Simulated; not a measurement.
# Ag (R-3m): ballistic conductance, part 2 of 2

Aim: how many channels does Ag (R-3m) offer at the Fermi level along one axis?

unnamed code; plane-wave DFT, LDA, fully relativistic PAW files, spin-orbit coupling; ballistic transport by layer matching (Landauer), zero bias.

So far. Step 2 (The bulk crystal): The pressure of -12 GPa shows that this functional would shrink the cell, by an amount that the stiffness sets; the lattice is kept as given.

This is not the structure that Ag takes at ambient pressure and room temperature (fcc); it is a model or a phase of other conditions.

**3. Current along the normal of (001) (continued)**

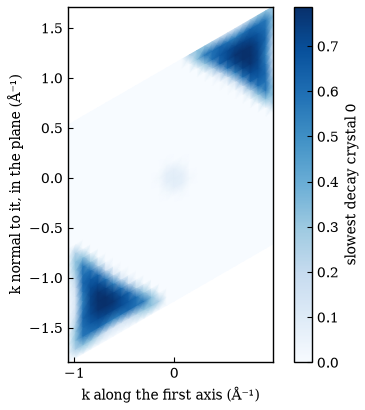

Slowest decay crystal 0 over k1 and k2. At -0.0180 eV from the Fermi level (the log's summary may quote the solved energy on the other side of it), spin spinor.

The program's largest error estimate for it is 4.4 %, from the k-mesh.

By hand: G/A = G0 N/A = 7.748×10⁻⁵ S × 0.7756 / 7.517×10⁻²⁰ m² = 0.800×10¹⁵ S/m², with N the thermal mean of the channels per spin.

**4. Current along the normal of (001), with changed settings**

A repeat with a deliberate mistake in the input, to see how the program answers it.

This step: plane-wave DFT, LDA, fully relativistic PAW files, spin-orbit coupling; ballistic transport by layer matching (Landauer), zero bias; changed: output.transmission.e_range = [1, -1], scf.max_iter = 60.

File input.yaml:

```yaml
crystal:
  lattice:
    - [2.9460943266, 0.0, 0.0]
    - [-1.4730471633, 2.5513925288, 0.0]
    - [1.4730471633, -0.8504641763, 7.20465]
  atoms:
    - { symbol: Ag, position: [0.0, 0.0, 0.0] }
    - { symbol: Ag, position: [0.222281, 0.777719, 0.333157] }
    - { symbol: Ag, position: [0.777719, 0.222281, 0.666843] }
hamiltonian:
  xc: lda
  pseudopotentials: { kind: paw_fr }
scf:
  occupations: { method: fermi_dirac, width: 0.1 }
  max_iter: 60
magnetization:
  noncollinear: true
  spin_orbit: true
kpoints:
  mp_grid: { grid: [15, 15, 6] }
output:
  transmission: { leads: [[0, 0]], kmesh: [28, 28], e_range: [1, -1], de: 0.036 }
```

Run with:

```console
dft run input.yaml --threads 4 --pin off --max-ram 8192MiB --backend cpu --events-out ev --progress --plain --runs-dir out
```

Numbers of over 12 decimals in the logs are rounded to 6 here.

The log of the run:

```text
Error: invalid value for `output.transmission.e_range`: [1, -1] eV must be finite with min < max
```

Wall time 0.21 s (4 threads of Intel Xeon Platinum 8488C (Sapphire Rapids), shared host); peak memory 0.11 GiB.

The input was rejected at the start.

The program's message: “Error: invalid value for `output.transmission.e_range`: [1, -1] eV must be finite with min < max”

The change that led to it: output.transmission.e_range = [1, -1].

**5. Current along the normal of (001), with changed settings (run 2)**

A repeat with a changed input, to see how far the result depends on it.

This step: plane-wave DFT, LDA, fully relativistic PAW files, spin-orbit coupling; ballistic transport by layer matching (Landauer), zero bias; changed: output.transmission.kmesh = [21, 21], output.transmission.temperature = 400.0.

input.yaml, the sections that differ from step 4:

```yaml
scf:
  occupations: { method: fermi_dirac, width: 0.1 }
output:
  transmission:
    leads: [[0, 0]]
    kmesh: [21, 21]
    e_range: [-0.27, 0.27]
    de: 0.036
    temperature: 400.0
# crystal, hamiltonian, magnetization, kpoints: as in step 4
```

The log of the run:

```text
[...]
Crystal: 3 atoms, lattice volume = 54.155 Å³
Basis set: ecut = 420 eV, 1057 PW (Γ)
Bands: 70, of which v1, the nominal top of the filled ones, is band 57 counted from 1 (56 counted from 0)
Symmetry: 4 space group operations + 4 with time reversal
k-points: 368 of 1350
Projection manifold: j_resolved (fully-relativistic pseudo-atomic orbitals)
[...]
SCF iter   1: F=—  HF=-22382.151500 eV  |F-HF|=—  |Δ(HF+E_count)|=         —  Δρ=8.12e-2  dr2=3.86e0  dr2_m=0.00e0 (ungated)  ethr=3.10e-3  |M|=0.00e0 ∫|m|=0.00e0 μB  |m|>n=0.0e0 m-floor=0.0e0 τ_xc=0.0e0  β_m=0.30  ⟨swp⟩=7.8  Hψ=62078  notcnv=0  defer=594
[...]
SCF iter   9: F=-22381.032484 eV  HF=-22381.032484 eV  |F-HF|=1.04e-9  |Δ(HF+E_count)|=   3.26e-8  Δρ=3.00e-6  dr2=4.65e-9  dr2_m=0.00e0 (ungated)  ethr=1.75e-10  |M|=0.00e0 ∫|m|=0.00e0 μB  |m|>n=0.0e0 m-floor=0.0e0 τ_xc=0.0e0  ⟨swp⟩=2.0  Hψ=24869  notcnv=0
SCF 1 converged in 9 iterations: F = -22381.032484 eV  dr2 = 4.65e-9
[...]
transmission: 117 of 1089 steps passed
transmission: 225 of 1089 steps passed
[...]
transmission: 1089 of 1089 steps passed
SCF converged after 9 iterations
Magnetization: |M| = 0.0000 μB,  M = (+0.0000, +0.0000, +0.0000) μB
Absolute magnetization: 0.0000 μB (∫|m|)
  site 0: m = (+0.0000, +0.0000, +0.0000) μB, |m| = 0.0000 μB  (R = 1.21 Å)
  site 1: m = (+0.0000, +0.0000, +0.0000) μB, |m| = 0.0000 μB  (R = 1.21 Å)
  site 2: m = (+0.0000, +0.0000, +0.0000) μB, |m| = 0.0000 μB  (R = 1.21 Å)
Free energy (F): -22381.032484 eV
[...]
Internal energy: -22381.003280 eV  (E = F + TS)
E sigma→0 (E₀):  -22381.017882 eV
Entropy (-TS):   -0.029204 eV (-9.735 meV/atom)
Fermi energy:    15.733191 eV
[...]
--- Band table (eV; the first three rows and the last of 368) ---
  k-point 0: bands = [... 53 lower, 12.6344, 12.6418, 12.6418, 12.6884, 12.6884, 12.7306, 12.7306, 23.2541, ... 9 higher]
  k-point 1: bands = [... 53 lower, 12.5451, 12.5672, 12.5672, 12.8035, 12.8035, 13.6482, 13.6482, 21.3450, ... 9 higher]
  k-point 2: bands = [... 53 lower, 12.4061, 12.6285, 12.6285, 12.8727, 12.8727, 14.7810, 14.7810, 19.7235, ... 9 higher]
  k-point 367: bands = [... 53 lower, 13.1031, 15.5553, 15.5553, 15.7731, 15.7731, 17.5814, 17.5814, 20.0503, ... 9 higher]
--- Transmission ---
  basis      : 61 plane waves across, 9 finite elements along
  points     : 121, standing for a mesh of 21 x 21
[...]
crystal 0  : Ag3, at the sites [0, 0], period 7.2046 Å: whole cells are its period
[...]
filled         : 28.2 meV over the level at which it is neutral
    channels       : 1.632653e0 of both spins
[...]
slowest decay  : 0.0366 /Å at (0.4762, 0.4762)
```

Wall time 3.1 min (4 threads); peak memory 1.9 GiB.

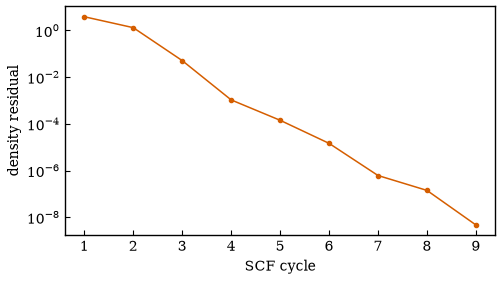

Residual by cycle in this run.

The run finished with changed settings (output.transmission.kmesh = [21, 21] and output.transmission.temperature = 400.0); it serves as a test.

The two runs compared:

```csv
quantity,this run,sound run,difference
ballistic conductance of the lead (S/m²),8.402e14,7.995e14,4.1e13
lead conductance per cell (G₀),0.81513,0.77564,0.0395
```

**6. Results**

```yaml
sharvin_conductance_along_the_normal_of_001: 8.0e14 S/m²
```

**Reading.** Ag (R-3m) conducts ballistically at 0.80×10¹⁵ S/m² along the one direction obtained, below copper's free-electron value, G0 k_F²/4π = 1.14×10¹⁵ S/m² for k_F = 1.36 Å⁻¹. This is a form of Ag that a database lists, not the one stable at room conditions. One direction alone gave a result, so the anisotropy and an average ρλ aren't obtained. A ballistic conductance counts channels; it says nothing of how often electrons scatter.

[Logs are printed without paths, hosts, clocks, repeated set-up lines and the standing remarks that a program may print on its own settings, such as how far it seeks lower states.]

[Hosts, paths, dates, database ids (printed as entryN), source tags and the programs' standing remarks are cut or masked in the printed files.]
